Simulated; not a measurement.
# Geometry relaxation of LiC₃₂ (part 1 of 5)

The run: geometry relaxation of LiC₃₂ (slab, 33 atoms in the cell). Method and program: DFT PBE+D3(BJ), scalar-relativistic, plane waves, PAW, spin-polarised.

The structure derives from an entry of the Crystallography Open Database. The input holds or restrains some coordinates. Forces given for the steps count only the free coordinates. It belongs to a series of runs on one base structure; here: Li put at a top C site. Figures and captions count atoms from 1; the log counts them from 0 in places.

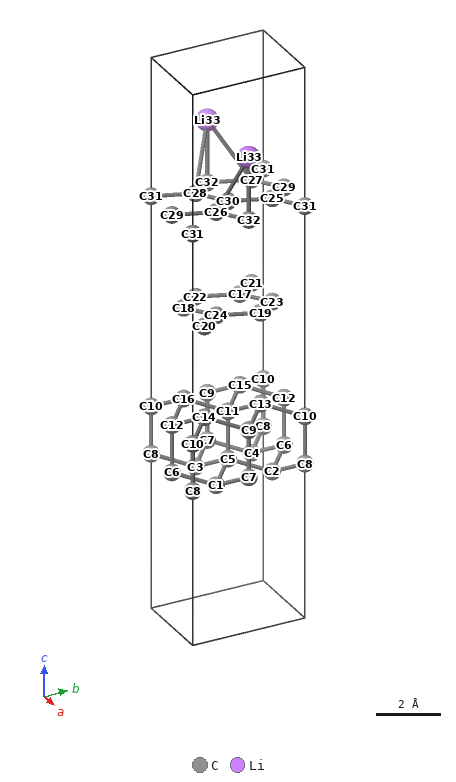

*The starting structure (ball-and-stick view of the cell of the calculation, with the vacuum cut short, seen slightly off an axis; atoms are numbered from 1 in the order of the input). An atom can appear more than once, as a periodic image.*

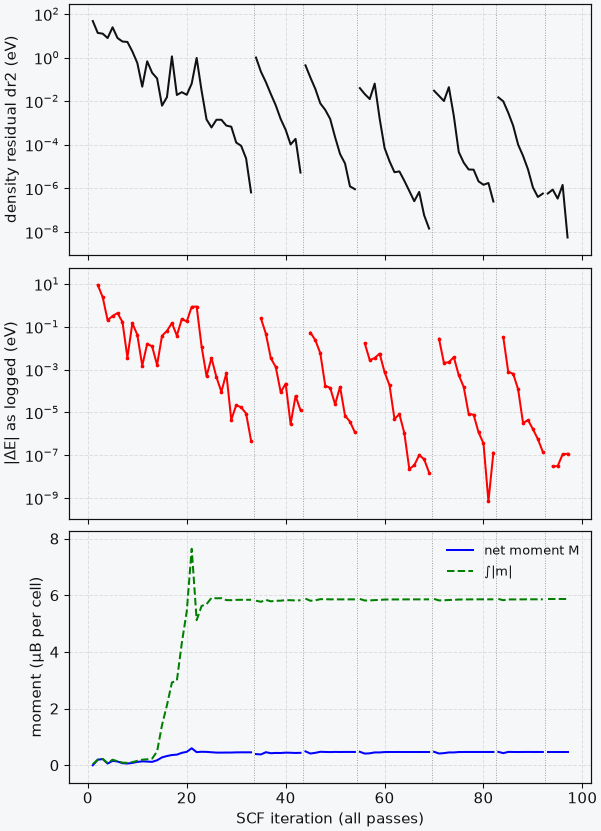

*Convergence of the self-consistent field: density residual dr2, size of the energy change and magnetic moment against the SCF iteration. The dotted lines part the SCF passes of the relaxation: geometry steps, rejected trials and re-solves on a re-selected basis.*

The 7 passes take 5 to 33 iterations each, 97 in all. The net moment goes from 0.0 to 0.5 μB per cell.

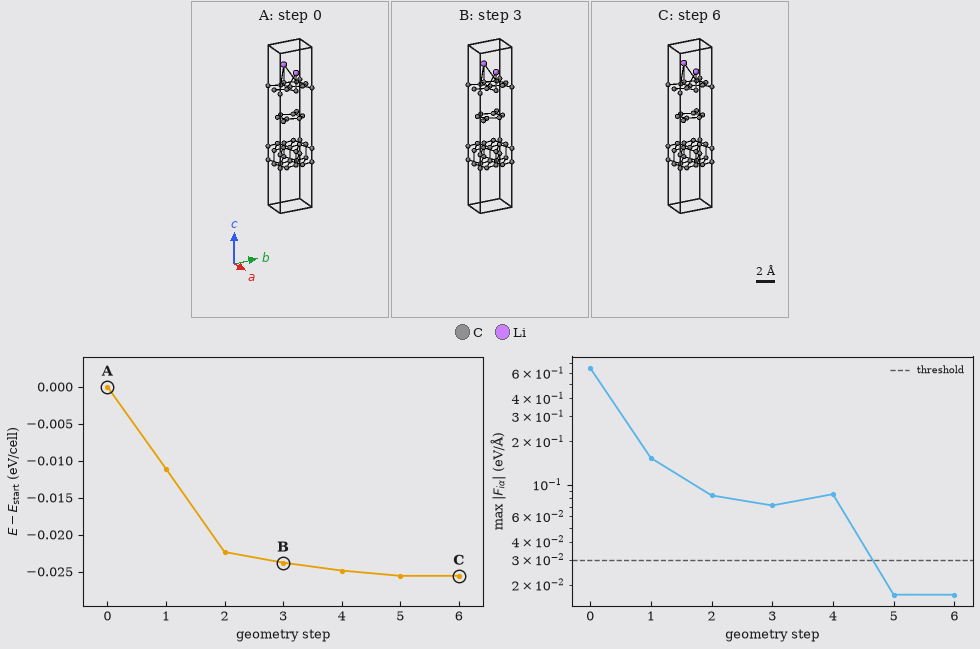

*Frames of the restrained relaxation (ball-and-stick view of the cell of the calculation, with the vacuum cut short, seen slightly off an axis) above the curves, on which the letters mark them (the first geometry is step 0 here and step 1 in the log).*

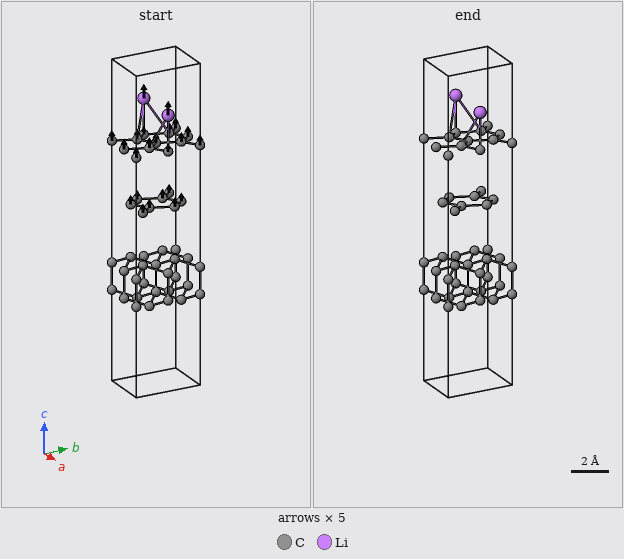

*Before (left) and after (right) the restrained relaxation, at one scale (ball-and-stick view of the cell of the calculation, with the vacuum cut short, seen slightly off an axis). The black arrows give the displacements, magnified 5 times.*

Li33 moves most: 0.16 Å. By element the largest moves are Li 0.16 Å, C 0.12 Å. The cell stays as it was. Among the contacts that change: C32–Li33 2.040 → 2.113 Å, C26–Li33 2.505 → 2.540 Å. The energy falls by 25.6 meV per cell of the calculation in 6 geometry steps. The largest force component goes from 0.65 to 0.017 eV/Å. (Atoms are counted from 1 in the order of the input.)

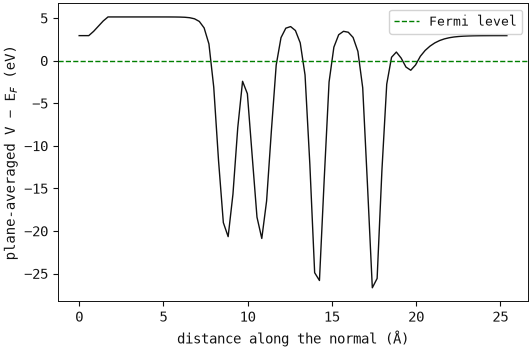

*Plane average of the electrostatic potential energy of an electron across the cell, from the Fermi level.*

The vacuum level lies 2.94 eV above the Fermi level on the upper side and 5.14 eV on the lower.

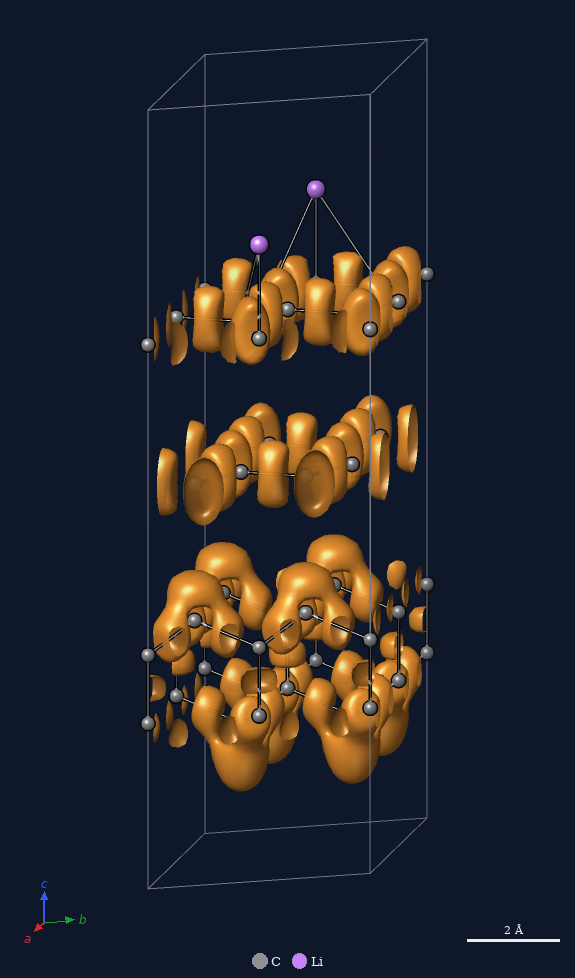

*Isosurface of the electron localisation function at 0.75 (orange), seen slightly off an axis. Core shells and regions of very low density are left out. Sticks mark near contacts.*

Along the contacts the grid gives the following. C–C (1.45 Å): the ELF peaks at about 0.95 between the atoms, as expected for localised, shared-pair bonding. Li–C (2.11 Å): the ELF is about 0.55 at the midpoint. Core electrons are frozen (PAW), so the fields are smoothed inside the atomic spheres.

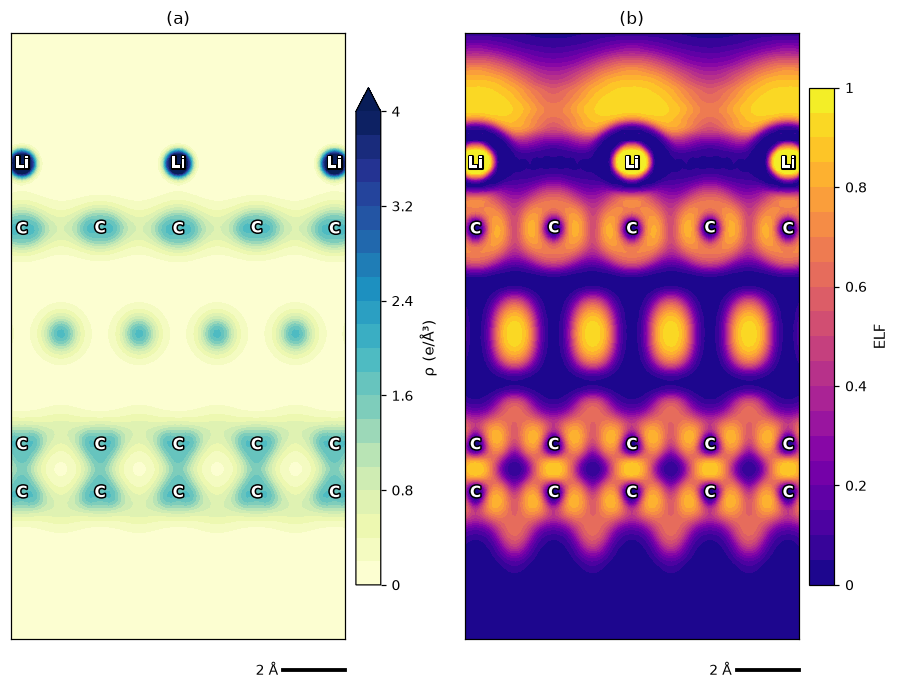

*(a) valence pseudo-density; (b) electron localisation function on the (100) plane of the calculation cell, a cut from vacuum to vacuum.*

Li–C (2.11 Å): the density is about 0.29 e/Å³ at the midpoint; the ELF is about 0.55 at the midpoint. C–C (1.54 Å): ρ at the midpoint is about 1.5 e/Å³; the ELF peaks at about 0.90 between the atoms, which marks a covalent bond. The density dies away to nearly zero in the vacuum. The strong features right at Li lie inside the PAW spheres (semicore, d or f shells) and say nothing about bonding.

These pictures come from the run below.

## Input
```yaml
crystal:
  lattice:
    - [5.0301999808, 0.0, 0.0]
    - [-2.5150999904, 4.3562809695, 0.0]
    - [0.0, 0.0, 25.6741042643]
  atoms:
    - { symbol: C, position: [0.6666666667, 0.3333333333, 0.331072894] }
    - { symbol: C, position: [0.6666666667, 0.8333333333, 0.331072894] }
    - { symbol: C, position: [0.1666666667, 0.3333333333, 0.331072894] }
    - { symbol: C, position: [0.1666666667, 0.8333333333, 0.331072894] }
    - { symbol: C, position: [0.5, 0.5, 0.35106941] }
    - { symbol: C, position: [0.5, 0.0, 0.35106941] }
    - { symbol: C, position: [0.0, 0.5, 0.35106941] }
    - { symbol: C, position: [0.0, 0.0, 0.35106941] }
    - { symbol: C, position: [0.0, 0.5, 0.4110589579] }
    - { symbol: C, position: [0.0, 0.0, 0.4110589579] }
    - { symbol: C, position: [0.5, 0.5, 0.4110589579] }
    - { symbol: C, position: [0.5, 0.0, 0.4110589579] }
    - { symbol: C, position: [0.8333333333, 0.6666666667, 0.4310554739] }
    - { symbol: C, position: [0.8333333333, 0.1666666667, 0.4310554739] }
    - { symbol: C, position: [0.3333333333, 0.6666666667, 0.4310554739] }
    - { symbol: C, position: [0.3333333333, 0.1666666667, 0.4310554739] }
    - { symbol: C, position: [0.3333333333, 0.6666666667, 0.5463548026] }
    - { symbol: C, position: [0.3333333333, 0.1666666667, 0.5463548026] }
    - { symbol: C, position: [0.8333333333, 0.6666666667, 0.5463548026] }
    - { symbol: C, position: [0.8333333333, 0.1666666667, 0.5463548026] }
    - { symbol: C, position: [0.1666666667, 0.8333333333, 0.5467372368] }
    - { symbol: C, position: [0.1666666667, 0.3333333333, 0.5467372368] }
    - { symbol: C, position: [0.6666666667, 0.8333333333, 0.5467372368] }
    - { symbol: C, position: [0.6666666667, 0.3333333333, 0.5467372368] }
    - { symbol: C, position: [0.6666666667, 0.8333333333, 0.6779158143] }
    - { symbol: C, position: [0.6666666667, 0.3333333333, 0.6779158143] }
    - { symbol: C, position: [0.1666666667, 0.8333333333, 0.6779158143] }
    - { symbol: C, position: [0.1666666667, 0.3333333333, 0.6779158143] }
    - { symbol: C, position: [0.5, 0.0, 0.6779550292] }
    - { symbol: C, position: [0.5, 0.5, 0.6779550292] }
    - { symbol: C, position: [0.0, 0.0, 0.6779550292] }
    - { symbol: C, position: [0.0, 0.5, 0.6779550292] }
    - { symbol: Li, position: [0.0, 0.5, 0.7574125238], spin: 1.0 }
basis:
  ecutwfc: 420
kpoints:
  mp_grid: { grid: [6, 6, 1] }
hamiltonian:
  xc: pbe
  dispersion: d3bj
scf:
  occupations: { method: gaussian, width: 0.05 }
output:
  forces: true
  eigenvalues: true
  populations: true
  write_density: true
  write_potential: true
  elf: true
  volumetric_format: npy
magnetization:
  spin_polarized: true
relax:
  adjacent_minimum: "off"
  f_tol: 0.03
  max_steps: 70
  constraints: [{ sites: [0, 1, 2, 3, 4, 5, 6, 7, 8, 9, 10, 11, 12, 13, 14, 15] }]
efield:
  axis: 3
  dipole_correction: true
  ramp_width: 0.04
```

Run as:
```bash
dft run input.yaml --threads 4 --pin off --max-ram 10240MiB --backend cpu --events-out ev --progress --plain --runs-dir out
```

## The program's output
```
Engine: dft, x86_64-unknown-linux-gnu
Pseudopotentials: kind: paw
Pseudopotential: C, paw, valence charge 4, recommended cutoff 420 eV (normal), C.paw
Pseudopotential: Li, paw, valence charge 3, recommended cutoff 420 eV (normal), Li.paw
Functional definition: PBE
  parameter kappa = 0.804
  parameter beta = 0.06672455060314922
  exchange = pbe_x(kappa = kappa, mu = beta*pi^2/3)
  correlation = pbe_c(beta = beta)
Crystal: 33 atoms, lattice volume = 562.596 Å³
Basis set: ecut = 420 eV, 11083 PW (Γ), exchange–correlation on 72×72×360 points (8 copies of the dense FFT grid, shifted against one another)
Bands: 99, of which v1, the nominal top of the filled ones, is band 66 counted from 1 (65 counted from 0)
Symmetry: 6 space group operations
k-points: 7 of 36 (time reversal used)
Non-local potential: C, projectors of the file, l = 0: 2, l = 1: 2, l = 2: 1
Non-local potential: Li, projectors of the file, l = 0: 3, l = 1: 2, l = 2: 1
PAW form: soft (Blöchl's): semilocal exchange-correlation on the pseudo side does not see the compensation charge
PAW one-centre angular grid: C, 110 points (default); XC on 64 Gauss nodes
PAW one-centre angular grid: Li, 110 points (default); XC on 64 Gauss nodes
Starting moments: Σ|m| = 1 μB on 1 of 33 sites
Initial wavefunctions: pseudopotential atomic-orbital guess
Functional: x = pbe(κ = 0.804, μ = 0.2195149727645171), c = pbe(β = 0.06672455060314922)
```

Run time: the PBE+D3(BJ) relaxation behind this (33 atoms in its input) needed 3.5 min on 4 threads of Intel Xeon Platinum 8259CL (Skylake/Cascade Lake), with a peak memory of 1.8 GiB. The host was shared, and the program was a development build.
